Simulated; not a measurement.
**Al2H6OSi: single points with varied inputs**

Aim: run Al2H6OSi under a spread of inputs, and see what each costs and gives.

Computed with an electronic-structure code, Gaussian basis. Level: the settings change from run to run.

### 1 The molecule

The geometry comes from an earlier relaxation with PBE0-D4 in a triple-zeta def2 set; it is a stationary point, not always the lowest conformer.

SMILES `[AlH2][O][SiH2][AlH2]`, 10 atoms, charge 0, spin multiplicity 1.

Atoms are counted from 1 here; the program's logs count them from 0.

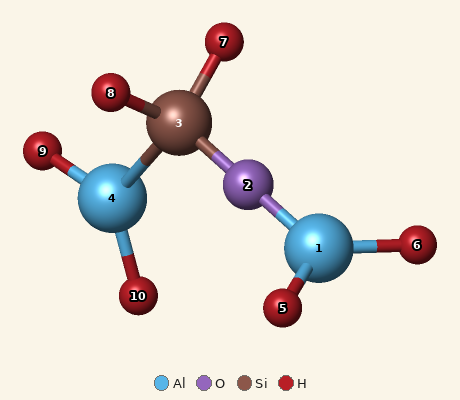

The structure; aluminium blue, oxygen purple, silicon brown, hydrogen red; atoms are numbered from 1 in the order of the file.

### 2 RPA/ANO-RCC-VTZP

Options: high accuracy.

in.yaml reads:

```yaml
crystal:
  periodic: [false, false, false]
  atoms:
    - {symbol: Al, position_ang: [-2.284510, -0.215690, -1.068819]}
    - {symbol: O, position_ang: [-0.902709, -0.449537, -0.142371]}
    - {symbol: Si, position_ang: [0.434582, -0.678647, 0.768740]}
    - {symbol: Al, position_ang: [2.152788, 1.033496, 0.325170]}
    - {symbol: H, position_ang: [-3.411113, 0.732243, -0.495815]}
    - {symbol: H, position_ang: [-2.376420, -0.950637, -2.464305]}
    - {symbol: H, position_ang: [0.980694, -2.048011, 0.510836]}
    - {symbol: H, position_ang: [0.053192, -0.674289, 2.215900]}
    - {symbol: H, position_ang: [3.540349, 1.019360, 1.103914]}
    - {symbol: H, position_ang: [1.896146, 2.180513, -0.750152]}
basis:
  gaussian: {orbitals: ANO-RCC-VTZP}
hamiltonian: {xc: {name: PBE0}}
correlation: {method: rpa}
accuracy: high
```

The run is started by

```
$ dft run in.yaml --threads 2 --pin off --events-out ev --progress --plain --max-ram 4352MiB
```

The program printed:

```text
Functional definition: PBE0
  name "PBE0"
  cite "Adamo & Barone, J. Chem. Phys. 110, 6158 (1999) doi:10.1063/1.478522"
  cite "Perdew, Burke & Ernzerhof, Phys. Rev. Lett. 77, 3865 (1996) doi:10.1103/PhysRevLett.77.3865"
  parent pbe
  parameter a = 0.25
  parameter kappa = 0.804
  parameter beta = 0.06672455060314922
  exchange = (1 - a)*pbe_x(kappa = kappa, mu = beta*pi^2/3) + a*exact_x
  correlation = pbe_c(beta = beta)
4053 factors; integrals over basis functions are off by at most 3.6e-9 eV
mean field evaluation 1: about -23243.3722 eV, gradient 6.0e1 eV
mean field evaluation 2: about -23243.4877 eV, gradient 6.0e1 eV
mean field evaluation 4: about -23249.3764 eV, gradient 9.7e0 eV
mean field evaluation 8: about -23249.6235 eV, gradient 5.0e-1 eV
mean field evaluation 16: about -23249.6242 eV, gradient 4.0e-5 eV
mean field -23249.62416565 eV, -854.4079289262 hartree, gradient 4.4e-8 eV, S^2 0.000000; 0 other end points of the search recorded, 0 dependent functions left out
16 core orbitals not correlated: weight in the atoms' cores, before any rotation towards them, 1.000 or more for the frozen orbitals, at most 0.000 for the correlated occupied ones
reference -23205.09804674 eV, -852.7716242374 hartree; 11, 11 occupied and 189, 189 virtual orbitals, 4053 factors
Total energy: -23228.41923587 eV, -853.6286621300 hartree
Relativity: scalar
```

Run time: 2 min. Hardware: 2 threads of Arm Neoverse V2, shared host; peak memory 1.7 GiB.

### 3 SVWN5/cc-pVDZ

This run has relativity set to scalar.

in.yaml, as its differences from that of step 2:

```diff
@@ -14,5 +14,4 @@
 basis:
-  gaussian: {orbitals: ANO-RCC-VTZP}
-hamiltonian: {xc: {name: PBE0}}
-correlation: {method: rpa}
-accuracy: high
+  gaussian: {orbitals: cc-pVDZ}
+hamiltonian: {xc: {name: SVWN5}, pseudopotentials: {relativity: scalar}}
+output: {forces: true}
```

The command is unchanged.

The program printed:

```text
Functional definition: SVWN5
  name "SVWN5"
  cite "Dirac, Proc. Camb. Phil. Soc. 26, 376 (1930) doi:10.1017/S0305004100016108"
  cite "Slater, Phys. Rev. 81, 385 (1951) doi:10.1103/PhysRev.81.385"
  cite "Vosko, Wilk & Nusair, Can. J. Phys. 58, 1200 (1980) doi:10.1139/p80-159"
  exchange = slater_x
  correlation = vwn5_c
1227 factors; their error is unknown
mean field evaluation 1: about -23141.8653 eV, gradient 6.2e1 eV
mean field evaluation 2: about -23025.2400 eV, gradient 1.8e2 eV
mean field evaluation 4: about -23149.1631 eV, gradient 8.7e0 eV
mean field evaluation 8: about -23149.4971 eV, gradient 1.3e-1 eV
mean field evaluation 16: about -23149.4403 eV, gradient 4.2e-5 eV
mean field -23149.44026875 eV, -850.7262386224 hartree, gradient 4.2e-5 eV, S^2 0.000000; 0 other end points of the search recorded, 0 dependent functions left out
the calculation of the forces begins
reference -23149.44032370 eV, -850.7262406418 hartree; 27, 27 occupied and 71, 71 virtual orbitals, 1227 factors
Total energy: -23149.44032370 eV, -850.7262406418 hartree
Relativity: scalar
Atom 0 at    -2.284510    -0.215690    -1.068819 Å, force    -0.739559     0.132465    -0.501039 eV/Å
Atom 1 at    -0.902709    -0.449537    -0.142371 Å, force    -0.297901     0.052930    -0.213006 eV/Å
Atom 2 at     0.434582    -0.678647     0.768740 Å, force     1.202869     0.233426     0.465992 eV/Å
Atom 3 at     2.152788     1.033496     0.325170 Å, force    -0.276956    -0.251079     0.051048 eV/Å
Atom 4 at    -3.411113     0.732243    -0.495815 Å, force    -0.164273     0.166482     0.133269 eV/Å
Atom 5 at    -2.376420    -0.950637    -2.464305 Å, force     0.026147    -0.141421    -0.227548 eV/Å
Atom 6 at     0.980694    -2.048011     0.510836 Å, force     0.160133    -0.367726    -0.069739 eV/Å
Atom 7 at     0.053192    -0.674289     2.215900 Å, force    -0.093753     0.007568     0.396343 eV/Å
Atom 8 at     3.540349     1.019360     1.103914 Å, force     0.223704    -0.009063     0.130545 eV/Å
Atom 9 at     1.896146     2.180513    -0.750152 Å, force    -0.040411     0.176418    -0.165864 eV/Å
Dipole moment:    -0.023433     0.003754    -0.014683 e Å
```

Wall time 1.2 s (2 threads of Arm Neoverse V2, shared host).

Largest force 1.311 eV/Å, dipole 0.13 D.

### 4 B2PLYP/STO-3G

Options: unrestricted orbitals, density fitting with cc-pVTZ-jkfit, high accuracy.

in.yaml, as its differences from that of step 3:

```diff
@@ -14,4 +14,6 @@
 basis:
-  gaussian: {orbitals: cc-pVDZ}
-hamiltonian: {xc: {name: SVWN5}, pseudopotentials: {relativity: scalar}}
+  gaussian: {orbitals: STO-3G, fitting: {mean_field: cc-pVTZ-jkfit}}
+magnetization: {spin_polarized: true, initial_magnetization: 0}
+hamiltonian: {xc: {name: B2PLYP}}
+accuracy: high
 output: {forces: true}
```

The command is unchanged.

The program printed:

```text
Functional definition: B2PLYP
  name "B2PLYP"
  cite "Grimme, J. Chem. Phys. 124, 034108 (2006) doi:10.1063/1.2148954"
  cite "Becke, Phys. Rev. A 38, 3098 (1988) doi:10.1103/PhysRevA.38.3098"
  cite "Lee, Yang & Parr, Phys. Rev. B 37, 785 (1988) doi:10.1103/PhysRevB.37.785"
  parameter a = 0.53
  parameter c = 0.27
  exchange = (1 - a)*b88_x + a*exact_x
  correlation = (1 - c)*lyp_c + c*(mp2_os + mp2_ss)
622 factors; integrals over basis functions are off by at most 8.8e-4 eV
mean field evaluation 1: about -22918.5364 eV, gradient 2.2e1 eV
mean field evaluation 2: about -22918.5363 eV, gradient 2.2e1 eV
mean field evaluation 4: about -22921.8678 eV, gradient 2.5e0 eV
mean field evaluation 8: about -22921.9128 eV, gradient 1.1e-2 eV
mean field evaluation 16: about -22921.9129 eV, gradient 1.5e-7 eV
mean field -22921.91285065 eV, -842.3647602309 hartree, gradient 2.1e-8 eV, S^2 0.000000; 0 other end points of the search recorded, 0 dependent functions left out
16 core orbitals not correlated: weight in the atoms' cores, before any rotation towards them, 0.999 or more for the frozen orbitals, at most 0.000 for the correlated occupied ones
reference -22921.91287716 eV, -842.3647612049 hartree; 11, 11 occupied and 11, 11 virtual orbitals, 622 factors
second order -5.07906492 eV of doubles, -0.00000000 eV of singles
the calculation of the forces begins
Total energy: -22923.28422469 eV, -842.4151572971 hartree
Atom 0 at    -2.284510    -0.215690    -1.068819 Å, force     0.655692    -0.151396     0.478771 eV/Å
Atom 1 at    -0.902709    -0.449537    -0.142371 Å, force    -2.148654     0.264262    -1.374268 eV/Å
Atom 2 at     0.434582    -0.678647     0.768740 Å, force     1.678244     0.736676     0.330071 eV/Å
Atom 3 at     2.152788     1.033496     0.325170 Å, force    -0.065665    -0.091923     0.036500 eV/Å
Atom 4 at    -3.411113     0.732243    -0.495815 Å, force     1.254129    -1.032618    -0.625730 eV/Å
Atom 5 at    -2.376420    -0.950637    -2.464305 Å, force     0.119987     0.814850     1.534512 eV/Å
Atom 6 at     0.980694    -2.048011     0.510836 Å, force    -0.436366     0.817993     0.212424 eV/Å
Atom 7 at     0.053192    -0.674289     2.215900 Å, force     0.184248    -0.101736    -0.927830 eV/Å
Atom 8 at     3.540349     1.019360     1.103914 Å, force    -1.556551     0.037021    -0.890800 eV/Å
Atom 9 at     1.896146     2.180513    -0.750152 Å, force     0.314935    -1.293129     1.226351 eV/Å
Dipole moment:     0.127242     0.082791     0.002705 e Å
```

It took 8.5 s on 2 threads of Arm Neoverse V2, shared host.

Largest force 2.564 eV/Å, dipole 0.73 D, ⟨S²⟩ 0.000.

### 5 r2SCAN50/6-31G*

in.yaml, as its differences from that of step 4:

```diff
@@ -14,6 +14,3 @@
 basis:
-  gaussian: {orbitals: STO-3G, fitting: {mean_field: cc-pVTZ-jkfit}}
-magnetization: {spin_polarized: true, initial_magnetization: 0}
-hamiltonian: {xc: {name: B2PLYP}}
-accuracy: high
-output: {forces: true}
+  gaussian: {orbitals: "6-31G*"}
+hamiltonian: {xc: {name: r2SCAN50}}
```

Launched as before.

The program printed:

```text
Functional definition: r2SCAN50
  name "r2SCAN50"
  cite "Bursch, Neugebauer, Ehlert & Grimme, J. Chem. Phys. 156, 134105 (2022) doi:10.1063/5.0086040"
  cite "Furness, Kaplan, Ning, Perdew & Sun, J. Phys. Chem. Lett. 11, 8208 (2020) doi:10.1021/acs.jpclett.0c02405"
  cite "Furness, Kaplan, Ning, Perdew & Sun, J. Phys. Chem. Lett. 11, 9248 (2020) doi:10.1021/acs.jpclett.0c03077"
  parent r2scan
  parameter a = 0.5
  parameter k0 = 0.174
  parameter k1 = 0.065
  parameter a1 = 4.9479
  exchange = (1 - a)*r2scan_x(k0 = k0, k1 = k1, a1 = a1) + a*exact_x
  correlation = r2scan_c
813 factors; integrals over basis functions are off by at most 9.9e-4 eV
mean field evaluation 1: about -23207.6002 eV, gradient 4.6e1 eV
mean field evaluation 2: about -23204.5517 eV, gradient 6.2e1 eV
mean field evaluation 4: about -23211.4120 eV, gradient 2.6e-1 eV
mean field evaluation 8: about -23211.7264 eV, gradient 8.0e-2 eV
mean field evaluation 16: about -23211.7265 eV, gradient 5.8e-5 eV
mean field -23211.72645370 eV, -853.0152137002 hartree, gradient 5.8e-5 eV, S^2 0.000000; 0 other end points of the search recorded, 0 dependent functions left out
reference -23211.72646542 eV, -853.0152141307 hartree; 27, 27 occupied and 57, 57 virtual orbitals, 813 factors
Total energy: -23211.72646542 eV, -853.0152141307 hartree
```

Wall time 3.4 s (2 threads of Arm Neoverse V2, shared host).

### 6 SPW92/aug-cc-pVTZ

in.yaml, as its differences from that of step 5:

```diff
@@ -14,3 +14,4 @@
 basis:
-  gaussian: {orbitals: "6-31G*"}
-hamiltonian: {xc: {name: r2SCAN50}}
+  gaussian: {orbitals: aug-cc-pVTZ}
+hamiltonian: {xc: {name: SPW92}}
+output: {forces: true}
```

Launched as before.

The program printed:

```text
Functional definition: SPW92
  name "SPW92"
  cite "Dirac, Proc. Camb. Phil. Soc. 26, 376 (1930) doi:10.1017/S0305004100016108"
  cite "Slater, Phys. Rev. 81, 385 (1951) doi:10.1103/PhysRev.81.385"
  cite "Perdew & Wang, Phys. Rev. B 45, 13244 (1992) doi:10.1103/PhysRevB.45.13244"
  exchange = slater_x
  correlation = pw_c
1641 factors; their error is unknown
mean field evaluation 1: about -23103.9635 eV, gradient 7.4e1 eV
mean field evaluation 2: about -22969.1538 eV, gradient 1.9e2 eV
mean field evaluation 4: about -23113.7230 eV, gradient 1.1e1 eV
mean field evaluation 8: about -23114.1126 eV, gradient 2.7e-1 eV
mean field evaluation 16: about -23114.0898 eV, gradient 2.2e-4 eV
mean field -23114.08975103 eV, -849.4271310577 hartree, gradient 4.9e-6 eV, S^2 0.000000; 0 other end points of the search recorded, 0 dependent functions left out
the calculation of the forces begins
reference -23114.08983726 eV, -849.4271342266 hartree; 27, 27 occupied and 307, 307 virtual orbitals, 1641 factors
Total energy: -23114.08983726 eV, -849.4271342266 hartree
Atom 0 at    -2.284510    -0.215690    -1.068819 Å, force    -0.026647     0.008391    -0.021038 eV/Å
Atom 1 at    -0.902709    -0.449537    -0.142371 Å, force    -0.139694     0.014150    -0.087580 eV/Å
Atom 2 at     0.434582    -0.678647     0.768740 Å, force     0.303378     0.258133    -0.042986 eV/Å
Atom 3 at     2.152788     1.033496     0.325170 Å, force    -0.190779    -0.188588     0.047598 eV/Å
Atom 4 at    -3.411113     0.732243    -0.495815 Å, force    -0.081733     0.088425     0.076717 eV/Å
Atom 5 at    -2.376420    -0.950637    -2.464305 Å, force     0.021249    -0.077421    -0.118097 eV/Å
Atom 6 at     0.980694    -2.048011     0.510836 Å, force     0.076969    -0.182282    -0.032013 eV/Å
Atom 7 at     0.053192    -0.674289     2.215900 Å, force    -0.047027     0.000458     0.195296 eV/Å
Atom 8 at     3.540349     1.019360     1.103914 Å, force     0.109512    -0.006699     0.065514 eV/Å
Atom 9 at     1.896146     2.180513    -0.750152 Å, force    -0.025227     0.085434    -0.083412 eV/Å
Dipole moment:    -0.045719     0.005201    -0.028057 e Å
```

It took 5.5 s on 2 threads of Arm Neoverse V2, shared host; peak memory 0.57 GiB.

Largest force 0.401 eV/Å, dipole 0.26 D.

[end of part 1 of 2]
